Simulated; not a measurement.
**Run report: InGa₃N₄, single-point calculation**

InGa₃N₄ (P1, 8 atoms in the cell), computed with DFT PBE, scalar-relativistic, plane waves, PAW, PAW set soft_1, no spin polarisation.

The structure derives from a Materials Project entry. Figures and captions count atoms from 1; the log counts them from 0 in places.

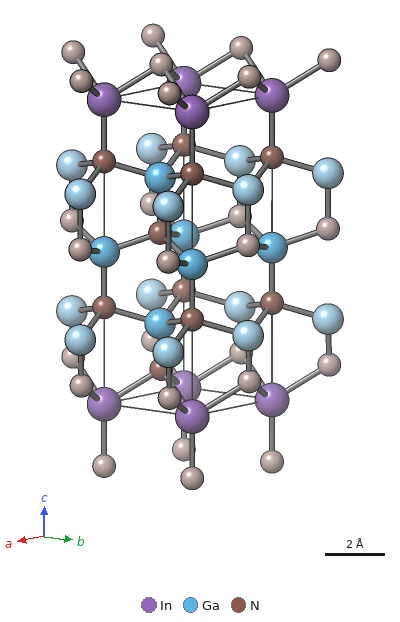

The structure as given in the input (ball-and-stick view of the cell of the calculation, seen at an oblique angle; neighbours outside the cell are drawn fainter). Near neighbours in the crystal (not all of them lie inside the picture): In has 4 N at 2.02 to 2.37 Å; Ga has 4 N at 1.72 to 2.01 Å; N has 1 Ga at 1.72 Å and 3 In at 2.02 to 2.37 Å; N has 4 Ga at 1.97 to 2.01 Å; N has 3 Ga at 2.01 Å and 1 In at 2.20 Å.

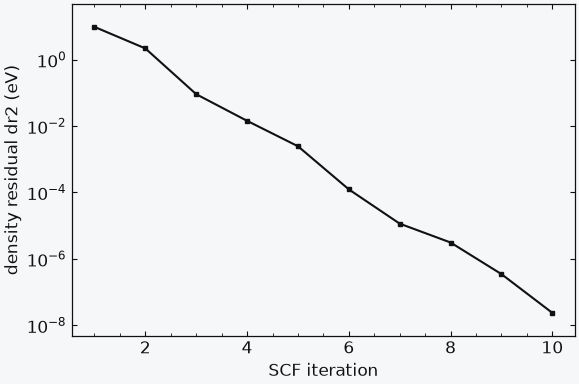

Convergence of the self-consistent field: density residual dr2 against the SCF iteration. The residual falls at every step.

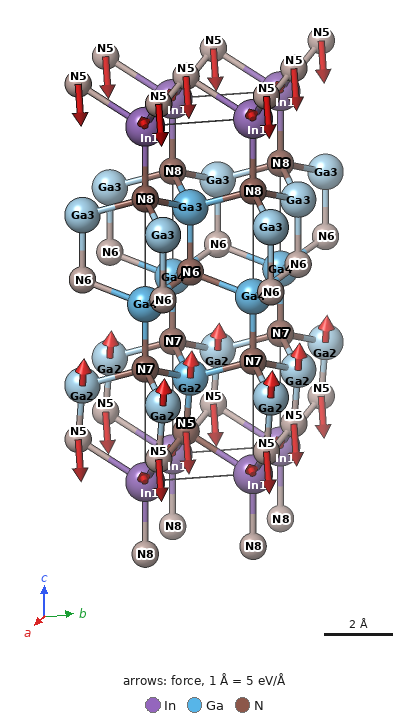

Forces on the atoms as red arrows (ball-and-stick view of the cell of the calculation, seen slightly off an axis; neighbours outside the cell are drawn fainter; atoms are numbered from 1 in the order of the input); the smallest are left out. The largest act on N5 (6.40 eV/Å); Ga2 (4.31 eV/Å); In1 (2.22 eV/Å). The geometry is not a stationary point of this energy.

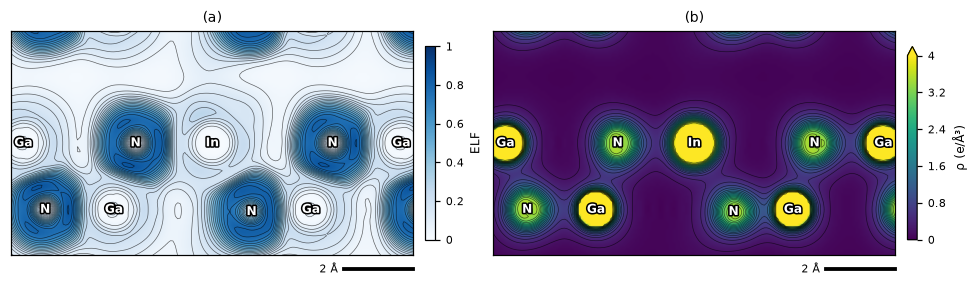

(a) ELF; (b) valence charge density (pseudo) on the (110) plane of the conventional cell. The section cuts through In, Ga and N sites. Ga–N (1.72 Å): the density is about 1.1 e/Å³ at the midpoint; the ELF is about 0.50 at the midpoint. Ga–N (1.97 Å): ρ is about 0.71 e/Å³ halfway; the ELF is about 0.50 at the midpoint. In–N (2.20 Å): ρ at the midpoint is about 0.52 e/Å³; the ELF is about 0.25 at the midpoint. In–N (2.28 Å): ρ is about 0.46 e/Å³ halfway; the ELF is about 0.25 at the midpoint. Away from the nuclei the density in this plane falls to 0.03 e/Å³ at its lowest. In a PAW calculation such maps are meaningful between the atoms, not at the nuclei.

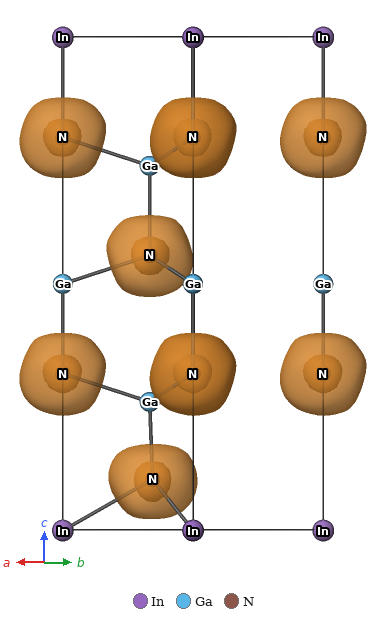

Isosurface of the electron localisation function at 0.65 (orange), seen along [110]. Core shells and regions of very low density are left out. Sticks mark near contacts. The outline is the cell set on symmetry axes. Along the contacts the grid gives the following. Ga–N (1.72 Å): the ELF is about 0.50 at the midpoint. In–N (2.02 Å): the ELF is about 0.25 at the midpoint.

These pictures come from the run below.

## The input
```yaml
crystal:
  lattice:
    - [3.303835499, 0.0, 0.0]
    - [-1.6519177495, 2.8612054721, 0.0]
    - [0.0, 0.0, 10.8318187026]
  atoms:
    - { symbol: In, position: [0.0, 0.0, 0.9983009302] }
    - { symbol: Ga, position: [0.6666666667, 0.3333333333, 0.2591836816] }
    - { symbol: Ga, position: [0.6666666667, 0.3333333333, 0.7380376391] }
    - { symbol: Ga, position: [0.0, 0.0, 0.4984868947] }
    - { symbol: "N", position: [0.5839561344, 0.2727850214, 0.1022111049] }
    - { symbol: "N", position: [0.6666666667, 0.3333333333, 0.5560911136] }
    - { symbol: "N", position: [0.0, 0.0, 0.3166202943] }
    - { symbol: "N", position: [0.0, 0.0, 0.7954878887] }
basis:
  ecutwfc: 420
kpoints:
  mp_grid: { grid: [12, 12, 4] }
hamiltonian:
  xc: pbe
  pseudopotentials: { kind: paw, paw: { folder: soft_1 } }
scf:
  occupations: { method: gaussian, width: 0.05 }
output:
  forces: true
  stress: true
  eigenvalues: true
  write_density: true
  write_potential: true
  elf: true
  volumetric_format: npy
```

Run as:
```bash
dft run input.yaml --threads 4 --pin off --max-ram 8192MiB --backend cpu --events-out ev --progress --plain --runs-dir out
```

## Log
```
Engine: dft, aarch64-unknown-linux-gnu
Pseudopotentials: kind: paw
Pseudopotential: In, paw, valence charge 13, recommended cutoff 420 eV (normal), [file]
Pseudopotential: Ga, paw, valence charge 13, recommended cutoff 420 eV (normal), [file]
Pseudopotential: N, paw, valence charge 5, recommended cutoff 420 eV (normal), [file]
Functional definition: PBE
  parameter kappa = 0.804
  parameter beta = 0.06672455060314922
  exchange = pbe_x(kappa = kappa, mu = beta*pi^2/3)
  correlation = pbe_c(beta = beta)
Crystal: 8 atoms, lattice volume = 102.393 Å³
Basis set: ecut = 420 eV, 2041 PW (Γ), exchange–correlation on 48×48×150 points (8 copies of the dense FFT grid, shifted against one another)
Bands: 44, of which v1, the nominal top of the filled ones, is band 36 counted from 1 (35 counted from 0)
Symmetry: 1 space group operations
Space group: P1 (ITA 1), of the structure as read, at distance tolerance 4.7e-5 Å
k-points: 292 of 576 (time reversal used)
Non-local potential: In, projectors of the file, l = 0: 2, l = 1: 2, l = 2: 2, l = 3: 1
Non-local potential: Ga, projectors of the file, l = 0: 2, l = 1: 2, l = 2: 3, l = 3: 1
Non-local potential: N, projectors of the file, l = 0: 2, l = 1: 2, l = 2: 1
PAW form: soft (Blöchl's): semilocal exchange-correlation on the pseudo side does not see the compensation charge
PAW one-centre angular grid: In, 590 points (default); XC on 64 Gauss nodes
PAW one-centre angular grid: Ga, 590 points (default); XC on 64 Gauss nodes
PAW one-centre angular grid: N, 110 points (default); XC on 64 Gauss nodes
Initial density: superposition of atomic densities (chi_scale 0.1, normalization cell, long waves kept (reshape's long-wave potential 0.64 eV rms))
Initial wavefunctions: pseudopotential atomic-orbital guess
Functional: x = pbe(κ = 0.804, μ = 0.2195149727645171), c = pbe(β = 0.06672455060314922)
SCF iter   1: F=—  HF=-18486.473242 eV  |F-HF|=—  |Δ(HF+E_count)|=         —  Δρ=9.72e-2  dr2=9.76e0  ethr=3.10e-3  ⟨swp⟩=5.6  Hψ=46117  notcnv=0  defer=1
preconditioner: auto → Resta (q_TF=auto, 2.573 Å⁻¹)  ε∞=4.8  [insulator: Δε(μ)=0.771 eV  Ē_g=15.934 eV  σ=0.050 eV  W_gap=1.00  n_scr=38 (ndim 8)  ℏωp=31.1 eV  f_vac=0.000  D(μ)=0.00/eV (n_scr^D=0)  ε∞_Penn≈4.8]
SCF iter   2: F=—  HF=-18484.528066 eV  |F-HF|=—  |Δ(HF+E_count)|=    1.95e0  Δρ=4.63e-2  dr2=2.19e0  ethr=3.10e-3  ⟨swp⟩=2.1  Hψ=20548  notcnv=0  defer=855
SCF iter   3: F=—  HF=-18484.031521 eV  |F-HF|=—  |Δ(HF+E_count)|=   4.97e-1  Δρ=9.58e-3  dr2=9.14e-2  ethr=3.04e-3  ⟨swp⟩=2.1  Hψ=17009  notcnv=0  defer=855
SCF iter   4: F=—  HF=-18484.033502 eV  |F-HF|=—  |Δ(HF+E_count)|=   1.98e-3  Δρ=4.74e-3  dr2=1.44e-2  ethr=1.27e-4  ⟨swp⟩=2.3  Hψ=26983  notcnv=0  defer=814
SCF iter   5: F=—  HF=-18484.025027 eV  |F-HF|=—  |Δ(HF+E_count)|=   8.48e-3  Δρ=1.47e-3  dr2=2.47e-3  ethr=2.00e-5  ⟨swp⟩=2.0  Hψ=24041  notcnv=0  defer=814
SCF iter   6: F=—  HF=-18484.026643 eV  |F-HF|=—  |Δ(HF+E_count)|=   1.62e-3  Δρ=3.24e-4  dr2=1.24e-4  ethr=3.43e-6  ⟨swp⟩=2.0  Hψ=19688  notcnv=0  defer=814
SCF iter   7: F=—  HF=-18484.026746 eV  |F-HF|=—  |Δ(HF+E_count)|=   1.02e-4  Δρ=1.23e-4  dr2=1.15e-5  ethr=1.72e-7  ⟨swp⟩=2.0  Hψ=22312  notcnv=0  defer=814
SCF iter   8: F=—  HF=-18484.026799 eV  |F-HF|=—  |Δ(HF+E_count)|=   5.34e-5  Δρ=6.51e-5  dr2=3.11e-6  ethr=1.60e-8  ⟨swp⟩=2.0  Hψ=22623  notcnv=0  defer=814
SCF iter   9: F=—  HF=-18484.026798 eV  |F-HF|=—  |Δ(HF+E_count)|=   6.75e-7  Δρ=1.72e-5  dr2=3.47e-7  ethr=4.32e-9  ⟨swp⟩=2.0  Hψ=22548  notcnv=0  defer=814
SCF iter  10: F=-18484.026799 eV  HF=-18484.026799 eV  |F-HF|=1.78e-8  |Δ(HF+E_count)|=   3.16e-7  Δρ=4.77e-6  dr2=2.36e-8  ethr=1.39e-10  ⟨swp⟩=14.9  Hψ=97874  notcnv=0
SCF 1 converged in 10 iterations: F = -18484.026799 eV  dr2 = 2.36e-8
  greatest PAW one-centre occupation: 0.995 electrons in one spin orbital (limit 2), on the Ga atom at site 1 (counted from 0), in its partial waves of l = 2
SCF converged after 10 iterations
Free energy (F): -18484.026799 eV
Harris-Foulkes:  -18484.026799 eV  (|F-HF|=1.78e-8)
Internal energy: -18484.026781 eV  (E = F + TS)
E sigma→0 (E₀):  -18484.026790 eV
Entropy (-TS):   -0.000018 eV (-0.002 meV/atom)
Fermi energy:    9.799081 eV
--- Per-component energies (eV) ---
  E_band       = -46.021111
  E_kinetic    = 1064.756050
  E_local      = -5698.031645  (includes V_loc(G=0)·N_el)
  E_nonlocal   = 199.341635
  E_hartree    = 3274.421122
  E_xc         = -566.640965
  E_vxc        = -554.108598  (∫ρ·V_xc dr)
  E_paw        = -10712.024904  (= ΣΔE_a)
  E_vpaw       = -1606.823504  (= ΣTr[D̂ρ^β])
  E_aug_tail   = 0.002994  (compensation charges beyond the density's cutoff)
  E_ewald      = -6045.851069
  E_smearing   = -0.000018  (= −TS)
  E_closure    = 0.000000  (closes the sum)
  Σ components = -18484.026799   (vs F -18484.026799, Δ=0.00e0)
--- Forces (eV/Å), atoms counted from 1 ---
  atom   1  In    -1.62757633    -1.02350022     1.11746630
  atom   2  Ga     0.32031367     0.33084217     4.28320895
  atom   3  Ga     0.00172688    -0.00000625    -0.36937101
  atom   4  Ga    -0.01629907    -0.01406770    -0.49952526
  atom   5  N      1.46062083     0.81527178    -6.17526907
  atom   6  N     -0.00276236    -0.00128236     0.48807976
  atom   7  N     -0.10917132    -0.08310324     0.77928404
  atom   8  N     -0.02684239    -0.02414566     0.37612876
  max |Σ_I F_I| component: 9.91e-6 eV/Å
--- Stress (GPa, compression-positive) ---
        0.147779       2.095983       3.355098
        2.095983      -3.419514       2.433359
        3.355098       2.433359       9.788689
  P = ⅓ Tr σ = 2.1723 GPa (21.723 kbar)
--- Band table (eV; the first three rows and the last of 292) ---
  k-point 0: bands = ["-6.3600", "-5.9632", "-5.8382", "-5.2593", "-4.6894", "-4.6893", "-4.4890", "-4.4882", "-4.4531", "-4.3636", "-4.3229", "-4.1314", "-4.1308", "-4.0588", "-4.0279", "-3.9969", "-3.9409", "-3.9406", "-3.6646", "-3.6575", "-3.5674", "-3.5133", "-3.4999", "-2.3043", "2.3781", "5.1259", "5.5152", "7.9012", "7.9292", "8.5423", "8.5449", "8.7974", "8.9765", "8.9933", "9.6654", "9.7136", "9.8669", "12.3887", "12.6925", "13.2744", "15.7579", "17.6479", "18.3022", "18.3199"]
  k-point 1: bands = ["-6.3440", "-5.9977", "-5.8256", "-5.2597", "-4.6894", "-4.6893", "-4.4890", "-4.4882", "-4.4612", "-4.3640", "-4.3229", "-4.1313", "-4.1307", "-4.0731", "-4.0369", "-3.9964", "-3.9410", "-3.9408", "-3.6654", "-3.6577", "-3.5310", "-3.5132", "-3.4231", "-2.4091", "2.6143", "4.3045", "6.3810", "7.9110", "7.9323", "8.3637", "8.5029", "8.5329", "8.8643", "9.0013", "9.6334", "9.7104", "10.3897", "12.1252", "12.6711", "13.3801", "15.7997", "17.7450", "18.3084", "18.3102"]
  k-point 2: bands = ["-6.3255", "-6.0312", "-5.8166", "-5.2601", "-4.6894", "-4.6893", "-4.4890", "-4.4882", "-4.4689", "-4.3643", "-4.3229", "-4.1312", "-4.1306", "-4.0872", "-4.0399", "-3.9962", "-3.9411", "-3.9408", "-3.6657", "-3.6577", "-3.5257", "-3.5132", "-3.3009", "-2.5343", "3.0315", "3.6531", "7.2605", "7.5597", "7.9255", "7.9356", "8.4504", "8.5202", "8.9074", "9.0124", "9.6203", "9.7076", "10.8434", "11.7852", "12.6625", "13.4552", "15.8409", "17.8709", "18.3006", "18.3167"]
  k-point 291: bands = ["-5.9385", "-5.8794", "-5.5691", "-5.0266", "-4.5988", "-4.5750", "-4.4572", "-4.4293", "-4.3939", "-4.1962", "-4.1586", "-4.0640", "-4.0242", "-4.0137", "-3.9329", "-3.9101", "-3.8670", "-3.6125", "-3.5814", "-3.4480", "-2.9314", "-2.5763", "-2.2319", "-1.7008", "2.6136", "3.1575", "3.6782", "4.6632", "5.9428", "6.0717", "6.5375", "7.1599", "7.4762", "7.9047", "7.9426", "9.0009", "12.2368", "12.3959", "13.7566", "14.3107", "15.0087", "16.1271", "16.4664", "17.6899"]
```

## Key numbers

```json
{"quantity": "outcome", "value": "converged"}
{"quantity": "space group (tolerance 0.01 Å)", "value": "P1 (1)"}
{"quantity": "electrons treated", "value": "72"}
{"quantity": "free energy", "value": "−18484.0268 eV"}
{"quantity": "Fermi energy", "value": "9.799 eV"}
{"quantity": "gap on the k-point mesh", "value": "0.15 eV"}
{"quantity": "pressure", "value": "2.17 GPa"}
{"quantity": "largest force (length of the vector)", "value": "6.398 eV/Å"}
{"quantity": "hardware", "value": "4 threads of Arm Neoverse N1, 98 GiB of memory available, shared host"}
{"quantity": "wall time", "value": "86 s (CPU time 5.7 min)"}
{"quantity": "peak memory", "value": "1.1 GiB"}
```
